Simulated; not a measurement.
**What other settings do to the phonons of ZnNi (Pm-3m)**

Aim: a phonon run on ZnNi (Pm-3m) at the usual settings, then tests of other inputs against it.

Program: an electronic-structure code. Level of theory: DFT LDA, scalar-relativistic, plane waves, PAW. Results are calculated unless marked as measured.

The database entry behind the starting cell is an old determination (1936), so it need not match the best structure at ambient conditions.

## 1. Set-up

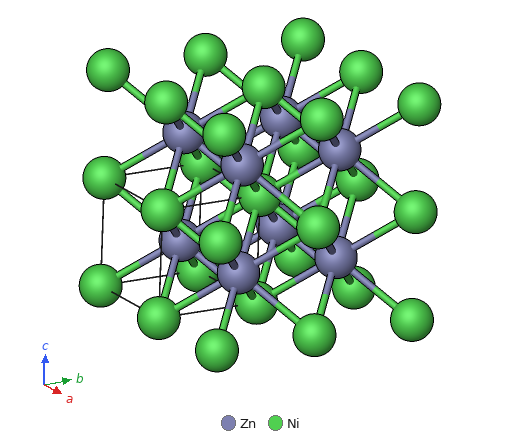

The starting structure, seen slightly off an axis (zinc blue, nickel green). 2×2×2 cells are drawn. Some periodic images of atoms are drawn too.

## 2. Phonons on a q mesh

The cell comes from relaxations at this level that are not shown. Stability and thermal properties need the whole zone. Linear response on a 4×4×4 q mesh gives force constants as far as a supercell of that size would.

input.yaml reads:

```yaml
crystal:
  lattice:
    - [2.8063370132, 0.0, 0.0]
    - [0.0, 2.8063370132, 0.0]
    - [0.0, 0.0, 2.8063370132]
  atoms:
    - { symbol: Zn, position: [0.5, 0.5, 0.5] }
    - { symbol: Ni, position: [0.0, 0.0, 0.0] }
kpoints:
  mp_grid: { grid: [16, 16, 16] }
hamiltonian:
  xc: lda
scf:
  occupations: { method: methfessel_paxton, width: 0.15 }
output:
  eigenvalues: true
phonons:
  method: dfpt
  qmesh: [4, 4, 4]
  temperatures: { t_max: 1000, t_step: 50 }
  qpath:
    path:
      - [[0.0, 0.0, 0.0], [0.0, 0.5, 0.0], [0.5, 0.5, 0.0], [0.0, 0.0, 0.0], [0.5, 0.5, 0.5], [0.0, 0.5, 0.0]]
      - [[0.5, 0.5, 0.5], [0.5, 0.5, 0.0]]
    npoints: 10
```

Command:

```sh
$ dft run input.yaml --threads 4 --pin off --max-ram 7168MiB --backend cpu --events-out ev --progress --plain --runs-dir out
```

Numbers of over 12 decimals in the logs are rounded to 6 here.

What it wrote:

```text
Engine: dft, aarch64-unknown-linux-gnu
Pseudopotentials: kind: paw
Pseudopotential: Zn, paw, valence charge 12, recommended cutoff 420 eV (normal), Zn.paw
Pseudopotential: Ni, paw, valence charge 18, recommended cutoff 420 eV (normal), Ni.paw
Functional definition: SPW92
  exchange = slater_x
  correlation = pw_c
Crystal: 2 atoms, lattice volume = 22.101 Å³
Basis set: ecut = 420 eV, 437 PW (Γ), exchange–correlation on 40×40×40 points (8 copies of the dense FFT grid, shifted against one another)
Bands: 19, of which v1, the nominal top of the filled ones, is band 15 counted from 1 (14 counted from 0)
Symmetry: 48 space group operations
k-points: 165 of 4096
Non-local potential: Zn, projectors of the file, l = 0: 2, l = 1: 2, l = 2: 3, l = 3: 1
Non-local potential: Ni, projectors of the file, l = 0: 3, l = 1: 2, l = 2: 3, l = 3: 1
PAW form: soft (Blöchl's): semilocal exchange-correlation on the pseudo side does not see the compensation charge
PAW frozen core: Zn, regenerated for the run's functional, and the local potential with it (the file was generated under x = pbe(κ = 0.804, μ = 0.219515), c = pbe(β = 0.066725))
PAW frozen core: Ni, regenerated for the run's functional, and the local potential with it (the file was generated under x = pbe(κ = 0.804, μ = 0.219515), c = pbe(β = 0.066725))
PAW one-centre angular grid: Zn, 590 points (default); XC on 64 Gauss nodes
PAW one-centre angular grid: Ni, 590 points (default); XC on 64 Gauss nodes
Initial density: superposition of atomic densities (neutral atoms: chi_scale 0, normalization atom), corrected by the library's trained network
Initial wavefunctions: pseudopotential atomic-orbital guess
Functional: x = slater, c = lda
SCF iter   1: F=—  HF=-9020.209826 eV  |F-HF|=—  |Δ(HF+E_count)|=         —  Δρ=2.50e-2  dr2=7.54e-2  ethr=1.77e-3  ⟨swp⟩=5.0  Hψ=13851  notcnv=0
preconditioner: auto → none  [metal: Δε(μ)=0.021 eV  Ē_g=11.936 eV  σ=0.150 eV  W_gap=0.12  n_scr=6 (ndim 8)  ℏωp=37.0 eV  f_vac=0.000  D(μ)=1.38/eV (n_scr^D=18)  sad-step TF]
SCF iter   2: F=—  HF=-9020.201247 eV  |F-HF|=—  |Δ(HF+E_count)|=   8.58e-3  S|Δr|=    0.00e0  Δρ=1.10e-2  dr2=1.69e-2  ethr=2.51e-4  ⟨swp⟩=1.8  Hψ=4689  notcnv=0  defer=8
SCF iter   3: F=—  HF=-9020.199588 eV  |F-HF|=—  |Δ(HF+E_count)|=   1.66e-3  S|Δr|=    0.00e0  Δρ=2.17e-3  dr2=4.68e-4  ethr=5.64e-5  ⟨swp⟩=1.4  Hψ=3315  notcnv=0  defer=8
SCF iter   4: F=—  HF=-9020.199378 eV  |F-HF|=—  |Δ(HF+E_count)|=   2.10e-4  S|Δr|=    0.00e0  Δρ=5.93e-4  dr2=4.75e-5  ethr=1.56e-6  ⟨swp⟩=2.1  Hψ=4950  notcnv=0  defer=8
SCF iter   5: F=—  HF=-9020.199355 eV  |F-HF|=—  |Δ(HF+E_count)|=   2.31e-5  S|Δr|=    0.00e0  Δρ=1.43e-4  dr2=2.02e-6  ethr=1.58e-7  ⟨swp⟩=2.0  Hψ=4235  notcnv=0  defer=8
SCF iter   6: F=—  HF=-9020.199356 eV  |F-HF|=—  |Δ(HF+E_count)|=   1.13e-6  S|Δr|=    0.00e0  Δρ=1.76e-5  dr2=2.48e-8  ethr=6.75e-9  ⟨swp⟩=2.0  Hψ=5167  notcnv=0  defer=8
SCF iter   7: F=—  HF=-9020.199356 eV  |F-HF|=—  |Δ(HF+E_count)|=   1.33e-9  S|Δr|=    0.00e0  Δρ=2.24e-6  dr2=4.19e-10  ethr=8.26e-11  ⟨swp⟩=2.3  Hψ=4964  notcnv=0  defer=8
SCF iter   8: F=-9020.199356 eV  HF=-9020.199356 eV  |F-HF|=0.00e0  |Δ(HF+E_count)|=  4.91e-11  S|Δr|=    0.00e0  Δρ=9.56e-8  dr2=7.92e-13  ethr=1.00e-12  ⟨swp⟩=6.0  Hψ=18436  notcnv=0
SCF 1 converged in 8 iterations: F = -9020.199356 eV  dr2 = 7.92e-13
  greatest PAW one-centre occupation: 1.002 electrons in one spin orbital (limit 2), on the Ni atom at site 1 (counted from 0), in its partial waves of l = 1
Initial density: read from a saved state, or passed on in memory by an earlier SCF of this step, an earlier step, the calling program or the single point that the run made first
iter 1 solved again at ethr=1.39e-7 eV; its pass at ethr=3.10e-3 eV (dr2=4.16e-5 eV) is discarded
SCF iter   1: F=—  HF=-9020.199352 eV  |F-HF|=—  |Δ(HF+E_count)|=         —  Δρ=8.28e-7  dr2=8.34e-11  ethr=1.39e-7  ⟨swp⟩=3.1  Hψ=22918  notcnv=0
eigensolver tolerance schedule: the retry pair's looser diagonalisation over-reported the residual by 499066.15 of it (diagonalisation noise at an unbounded share of the residual, at the tolerance the schedule requests for it); recorded, not acted on — ethr = c·dr2/N_el stays at c = 1.0e-1
preconditioner: auto → none  [metal: Δε(μ)=0.020 eV  Ē_g=11.992 eV  σ=0.150 eV  W_gap=0.11  n_scr=6 (ndim 8)  ℏωp=37.0 eV  f_vac=0.000  D(μ)=1.30/eV (n_scr^D=18)]
SCF iter   2: F=—  HF=-9020.199356 eV  |F-HF|=—  |Δ(HF+E_count)|=   4.35e-6  S|Δr|=    0.00e0  Δρ=6.94e-7  dr2=5.66e-11  ethr=1.00e-12  ⟨swp⟩=3.9  Hψ=8812  notcnv=0
SCF iter   3: F=—  HF=-9020.199356 eV  |F-HF|=—  |Δ(HF+E_count)|=  5.46e-12  S|Δr|=    0.00e0  Δρ=3.67e-7  dr2=1.51e-11  ethr=1.00e-12  ⟨swp⟩=1.0  Hψ=3135  notcnv=0
SCF iter   4: F=-9020.199356 eV  HF=-9020.199356 eV  |F-HF|=0.00e0  |Δ(HF+E_count)|=  3.64e-12  S|Δr|=    0.00e0  Δρ=6.56e-8  dr2=2.85e-13  ethr=1.00e-12  ⟨swp⟩=3.4  Hψ=8737  notcnv=0
SCF 2 converged in 4 iterations: F = -9020.199356 eV  dr2 = 2.85e-13
phonons: the bands overlap, so this run is a metal and interpolates without the dipole-dipole term. If the crystal is really an insulator or semiconductor, its LO-TO splitting is missing
NSCF: frozen V_eff on 165 k-points
NSCF: frozen V_eff on 405 k-points
DFPT response loops at q = (0, 0, 0) (fractional): preconditioner auto → Kerker (q_TF=auto, 2.871 Å⁻¹) (partly filled bands, converged f_vac=0.000); β = 1.00, the filter's whole step (`scf.mixing.beta` (0.50) is not read by the response loops under this deck's `scf.mixing.preconditioner`; to damp them name `kerker` or `kerker_dos`, under which they read `scf.mixing.beta`, and type it under 1.00, their step now; both keys bind the ground state too); Broyden in place of MSR1
NSCF: frozen V_eff on 2592 k-points
DFPT response loops at q = (0, 0, 0.25) (fractional): mixed as the last ones told, above
NSCF: frozen V_eff on 1458 k-points
DFPT response loops at q = (0, 0, -0.5) (fractional): mixed as the last ones told, above
NSCF: frozen V_eff on 4608 k-points
DFPT response loops at q = (0, 0.25, 0.25) (fractional): mixed as the last ones told, above
NSCF: frozen V_eff on 2592 k-points
DFPT response loops at q = (0, 0.25, -0.5) (fractional): mixed as the last ones told, above
NSCF: frozen V_eff on 1458 k-points
DFPT response loops at q = (0, -0.5, -0.5) (fractional): mixed as the last ones told, above
NSCF: frozen V_eff on 4352 k-points
DFPT response loops at q = (0.25, 0.25, 0.25) (fractional): mixed as the last ones told, above
NSCF: frozen V_eff on 4608 k-points
DFPT response loops at q = (0.25, 0.25, -0.5) (fractional): mixed as the last ones told, above
NSCF: frozen V_eff on 2592 k-points
DFPT response loops at q = (0.25, -0.5, -0.5) (fractional): mixed as the last ones told, above
NSCF: frozen V_eff on 810 k-points
DFPT response loops at q = (-0.5, -0.5, -0.5) (fractional): mixed as the last ones told, above
SCF converged after 8 iterations
Stability not checked: this state was not tested for a lower state beside it, because cold or Methfessel-Paxton smearing, or corrected tetrahedra, fill the levels in a way that the test cannot read (fill_not_monotonic; see scf.lower_state_search)
Free energy (F): -9020.199356 eV
Harris-Foulkes:  -9020.199356 eV  (|F-HF|=0.00e0)
Internal energy: -9020.198214 eV  (E = F + TS)
E sigma→0 (E₀):  -9020.199071 eV
Entropy (-TS):   -0.001142 eV (-0.571 meV/atom)
Fermi energy:    16.408197 eV
--- Per-component energies (eV) ---
  E_band       = -196.444365
  E_kinetic    = 420.383200
  E_local      = -4938.874096  (includes V_loc(G=0)·N_el)
  E_nonlocal   = 1255.245251
  E_hartree    = 2078.521413
  E_xc         = -222.887917
  E_vxc        = -166.492643  (∫ρ·V_xc dr)
  E_paw        = -3319.083924  (= ΣΔE_a)
  E_vpaw       = -923.748968  (= ΣTr[D̂ρ^β])
  E_aug_tail   = 0.000112  (compensation charges beyond the density's cutoff)
  E_ewald      = -4295.493515
  E_core_change = 1.991262  (= ΣΔE_core)
  E_smearing   = -0.001142  (= −TS)
  E_closure    = -0.000000  (closes the sum)
  Σ components = -9020.199356   (vs F -9020.199356, Δ=0.00e0)
--- Band table (eV; the first three rows and the last of 165) ---
  k-point 0: bands = [... 11 lower, 13.9954, 15.3919, 15.3919, 15.3919, 23.8918, 23.8918, 23.8918, 29.7472]
  k-point 1: bands = [... 11 lower, 14.0012, 15.3499, 15.3499, 15.3877, 23.2267, 24.0267, 24.0267, 29.7758]
  k-point 2: bands = [... 11 lower, 14.0107, 15.2348, 15.2348, 15.3756, 21.7903, 24.4213, 24.4213, 29.8627]
  k-point 164: bands = [... 11 lower, 12.7848, 15.7502, 15.7502, 21.6206, 22.0875, 22.0875, 22.0875, 22.7230]
--- Phonons (Γ-DFPT): 2 representative perturbations + reference (Σ response iterations 8) ---
  ASR residual: 2.962e-5 → 0.000e0 eV/Å²; symmetrization residual: 6.446e-6 eV/Å²
  ASR residual per site (eV/Å²): 2.96e-5 2.93e-5
  Γ frequencies (cm⁻¹): 0.00 0.00 0.00 260.20 260.20 260.20
--- Phonons (arbitrary-q DFPT): 10 irreducible q on the 4×4×4 mesh ---
  q = [0.0000, 0.0000, 0.0000] (star 1, of the zone-centre solve; hermiticity 1.67e-6, symmetrization 4.12e-12): -0.00 -0.00 0.00 260.20 260.20 260.20
  q = [0.0000, 0.0000, 0.2500] (star 6, 4 solved perturbations in 4032 linear systems a pass and spin channel, the states on 1296 of 4096 k-point pairs; hermiticity 3.57e-7, symmetrization 8.24e-13): 106.71 106.71 128.89 241.78 241.78 250.34
  q = [0.0000, 0.0000, -0.5000] (star 3, 4 solved perturbations in 2268 linear systems a pass and spin channel, the states on 729 of 4096 k-point pairs; hermiticity 1.09e-7, symmetrization 5.45e-8): 184.16 184.16 194.92 194.92 210.91 223.65
  q = [0.0000, 0.2500, 0.2500] (star 12, 4 solved perturbations in 7056 linear systems a pass and spin channel, the states on 2304 of 4096 k-point pairs; hermiticity 1.04e-6, symmetrization 2.73e-13): 48.33 136.70 192.71 211.59 228.16 270.27
  q = [0.0000, 0.2500, -0.5000] (star 12, 6 solved perturbations on 1296 of 4096 k-point pairs; hermiticity 1.32e-6, symmetrization 5.25e-8): 116.91 119.36 182.29 197.12 262.06 264.88
  q = [0.0000, -0.5000, -0.5000] (star 3, 4 solved perturbations in 2268 linear systems a pass and spin channel, the states on 729 of 4096 k-point pairs; hermiticity 1.30e-6, symmetrization 4.02e-11): 66.26 66.26 180.17 200.01 286.86 286.86
  q = [0.2500, 0.2500, 0.2500] (star 8, 2 solved perturbations on 2176 of 4096 k-point pairs; hermiticity 4.14e-7, symmetrization 4.78e-13): 116.84 116.84 161.49 240.87 250.21 250.21
  q = [0.2500, 0.2500, -0.5000] (star 12, 4 solved perturbations in 7056 linear systems a pass and spin channel, the states on 2304 of 4096 k-point pairs; hermiticity 7.77e-7, symmetrization 5.36e-8): 116.35 125.84 188.01 196.72 259.75 265.51
  q = [0.2500, -0.5000, -0.5000] (star 6, 4 solved perturbations in 4032 linear systems a pass and spin channel, the states on 1296 of 4096 k-point pairs; hermiticity 1.16e-6, symmetrization 7.58e-8): 124.30 124.30 192.26 195.94 262.19 262.19
  q = [-0.5000, -0.5000, -0.5000] (star 1, 2 solved perturbations on 405 of 4096 k-point pairs; hermiticity 1.48e-11, symmetrization 7.43e-12): 186.60 186.60 186.60 210.55 210.55 210.55
  sum rule: each row above includes the acoustic sum rule's correction from the zone centre's row sums; it moved no ω² by more than (0.37 cm⁻¹)²
  mesh force constants: q→R imaginary residual 3.59e-18; ASR residual 2.962e-5 → 0.000e0 eV/Å²; symmetrization residual 8.882e-15 eV/Å²
  interpolated dispersion: 62 rows × 6 modes
  density of states and harmonic sums: on the 24×24×24 q-mesh, interpolated from the force constants of a 4×4×4 supercell (no non-analytic term)
  largest difference from the sums on the solved wave vectors: F 1.08e-2 eV, S 1.48e-5 and C_V 4.02e-6 eV/K
  zero-point energy: 0.069771 eV/cell   skipped modes (ω ≤ 0): 3   left out of the sums: 3.62e-5 of the cell's modes: C_V's classical limit lies that fraction below 3 k_B per atom; for a crystal, a wire or a layer, F and S can be off by more, and a phonons.interpolated_qmesh denser along its periods is the remedy for the sampling
```

Elapsed: 18 min, on 4 threads of Arm Neoverse N1, shared host; peak memory 3 GiB; 52 min of CPU time.

Reading the cycles: dr2 is the Hartree energy of the density residual (eV), the measure of convergence; HF is the Harris–Foulkes estimate of the energy, which meets the free energy F at convergence.

This step gave:

```yaml
volume_per_atom: 11.05 Å³
gap_on_the_k_mesh: 0 eV
sum_rule_residual_before_enforcement: 2.96e-5 eV/Å²
lowest_frequency_on_the_path: 0 cm⁻¹
point_group: m-3m
highest_frequency_on_the_path_or_at_a_solved_wavevector: 286.9 cm⁻¹
mean_frequency: 187.6 cm⁻¹
debye_temperature_second_moment: 368 K
logarithmic_mean_frequency: 174.2 cm⁻¹
highest_optical_mode_at_the_zone_centre_no_lo_to_term: 260.2 cm⁻¹
lowest_optical_zone_centre_mode: 260.2 cm⁻¹
lowest_mode_on_the_q_mesh_acoustic_modes_at_gamma_apart: 48.33 cm⁻¹
zero_point_energy_per_atom: 34.89 meV
heat_capacity_at_300_k: 23.17 J/(mol atoms K)
vibrational_entropy_at_300_k: 30.34 J/(mol atoms K)
```

Frequencies (cm⁻¹) solved at each irreducible wavevector; negative means imaginary. Frequencies by wavevector, by row:

```tsv
q in reciprocal lattice units	star	mode 1	mode 2	mode 3	mode 4	mode 5	mode 6
0 0 0	1	0	0	0	260.2	260.2	260.2
0 0 0.25	6	106.7	106.7	128.9	241.8	241.8	250.3
0 0 -0.5	3	184.2	184.2	194.9	194.9	210.9	223.7
0 0.25 0.25	12	48.3	136.7	192.7	211.6	228.2	270.3
0 0.25 -0.5	12	116.9	119.4	182.3	197.1	262.1	264.9
0 -0.5 -0.5	3	66.3	66.3	180.2	200	286.9	286.9
0.25 0.25 0.25	8	116.8	116.8	161.5	240.9	250.2	250.2
0.25 0.25 -0.5	12	116.3	125.8	188	196.7	259.8	265.5
0.25 -0.5 -0.5	6	124.3	124.3	192.3	195.9	262.2	262.2
-0.5 -0.5 -0.5	1	186.6	186.6	186.6	210.6	210.6	210.6
```

Symmetry leaves 10 wavevectors to solve. The lowest mode among them, the acoustic zeros apart, lies at q = (0, 0.25, 0.25) and is real, 48.3 cm⁻¹.

## 3. Test: Gaussian smearing 0.3 eV

The change under test: Gaussian smearing 0.3 eV. Smearing changes how the states near the Fermi level or the gap screen a displacement. Against the base run the input also has a 2×2×2 q mesh.

input.yaml: that of step 2 with these lines changed.

```diff
@@ -13,3 +13,3 @@
 scf:
-  occupations: { method: methfessel_paxton, width: 0.15 }
+  occupations: { method: gaussian, width: 0.3 }
 output:
@@ -18,3 +18,3 @@
   method: dfpt
-  qmesh: [4, 4, 4]
+  qmesh: [2, 2, 2]
   temperatures: { t_max: 1000, t_step: 50 }
```

What it wrote:

```text
[...]
Crystal: 2 atoms, lattice volume = 22.101 Å³
Basis set: ecut = 420 eV, 437 PW (Γ), exchange–correlation on 40×40×40 points (8 copies of the dense FFT grid, shifted against one another)
Bands: 19, of which v1, the nominal top of the filled ones, is band 15 counted from 1 (14 counted from 0)
Symmetry: 48 space group operations
k-points: 165 of 4096
[...]
SCF iter   1: F=—  HF=-9020.235742 eV  |F-HF|=—  |Δ(HF+E_count)|=         —  Δρ=2.59e-2  dr2=8.23e-2  ethr=1.77e-3  ⟨swp⟩=4.8  Hψ=13179  notcnv=0
[...]
SCF iter   8: F=-9020.224471 eV  HF=-9020.224471 eV  |F-HF|=5.46e-12  |Δ(HF+E_count)|=  1.46e-11  Δρ=1.07e-7  dr2=8.16e-13  ethr=1.00e-12  ⟨swp⟩=5.8  Hψ=18442  notcnv=0
SCF 1 converged in 8 iterations: F = -9020.224471 eV  dr2 = 8.16e-13
[...]
SCF iter   8: F=-9020.224471 eV  HF=-9020.224471 eV  |F-HF|=1.82e-12  |Δ(HF+E_count)|=    0.00e0  Δρ=3.10e-9  dr2=1.20e-15  ethr=1.00e-12  ⟨swp⟩=1.2  Hψ=7092  notcnv=0
SCF 2 converged in 8 iterations: F = -9020.224471 eV  dr2 = 1.20e-15
[...]
NSCF: frozen V_eff on 165 k-points
WARN: eigensolver did not converge in 2 slots of this pass, the one above among them; of largest residual over every band (k=44): 1 band(s) unlocked (lowest unlocked band 18, counted from 0; max residual 8.49e-6 eV among the unlocked bands, 8.49e-6 eV over every band); of lowest unlocked band (k=44): band 18
[...]
SCF converged after 8 iterations
Free energy (F): -9020.224471 eV
[...]
Internal energy: -9020.179195 eV  (E = F + TS)
E sigma→0 (E₀):  -9020.201833 eV
Entropy (-TS):   -0.045275 eV (-22.638 meV/atom)
Fermi energy:    16.402318 eV
[...]
--- Band table (eV; the first three rows and the last of 165) ---
  k-point 0: bands = [... 11 lower, 13.9888, 15.3844, 15.3844, 15.3844, 23.8920, 23.8920, 23.8920, 29.7461]
  k-point 1: bands = [... 11 lower, 13.9947, 15.3425, 15.3425, 15.3802, 23.2267, 24.0269, 24.0269, 29.7747]
  k-point 2: bands = [... 11 lower, 14.0043, 15.2275, 15.2275, 15.3681, 21.7899, 24.4214, 24.4214, 29.8618]
  k-point 164: bands = [... 11 lower, 12.7801, 15.7415, 15.7415, 21.6227, 22.0869, 22.0869, 22.0869, 22.7209]
[...]
ASR residual: 3.016e-5 → 0.000e0 eV/Å²; symmetrization residual: 5.789e-6 eV/Å²
  ASR residual per site (eV/Å²): 3.02e-5 2.27e-5
  Γ frequencies (cm⁻¹): 0.00 0.00 0.00 260.20 260.20 260.20
--- Phonons (arbitrary-q DFPT): 4 irreducible q on the 2×2×2 mesh ---
[...]
interpolated dispersion: 62 rows × 6 modes
[...]
```

Wall time 3.6 min (4 threads); peak memory 1.2 GiB.

This step gave:

- sum-rule residual before enforcement: 3.02e-5 eV/Å²
- highest frequency on the path or at a solved wavevector: 287.2 cm⁻¹
- mean frequency: 188.5 cm⁻¹
- lowest mode on the q mesh (acoustic modes at Γ apart): 65.67 cm⁻¹

Frequencies (cm⁻¹) solved at each irreducible wavevector; negative means imaginary. Frequencies by wavevector, by row:

```tsv
q in reciprocal lattice units	star	mode 1	mode 2	mode 3	mode 4	mode 5	mode 6
0 0 0	1	0	0	0	260.2	260.2	260.2
0 0 -0.5	3	184.2	184.2	195	195	211.1	224.9
0 -0.5 -0.5	3	65.7	65.7	180.1	199.5	287.2	287.2
-0.5 -0.5 -0.5	1	191.7	191.7	191.7	210.8	210.8	210.8
```

Patterns of degenerate modes are one choice out of their space. Modes at Γ, with each element's share of the kinetic energy:

```tsv
mode	frequency (cm⁻¹)	symmetry	Zn %	Ni %
1	0.0	acoustic	53	47
2	0.0	acoustic	53	47
3	0.0	acoustic	53	47
4	260.2	T1u	47	53
5	260.2	T1u	47	53
6	260.2	T1u	47	53
```

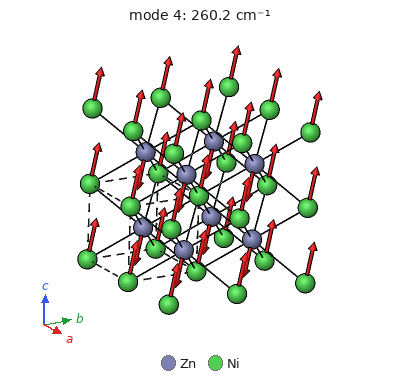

Displacement patterns of mode 4 at Γ; arrows are exaggerated. 2×2×2 cells are drawn. Some periodic images of atoms are drawn too.

With Gaussian smearing 0.3 eV the modes at Γ move by less than 0.1 cm⁻¹.

(Part 1 of 2 ends here.)

[Logs are printed without paths, hosts, clocks, repeated set-up lines and the standing remarks that a program may print on its own settings, such as how far it seeks lower states.]

[Hosts, paths, dates, database ids (printed as entryN), source tags and the programs' standing remarks are cut or masked in the printed files.]
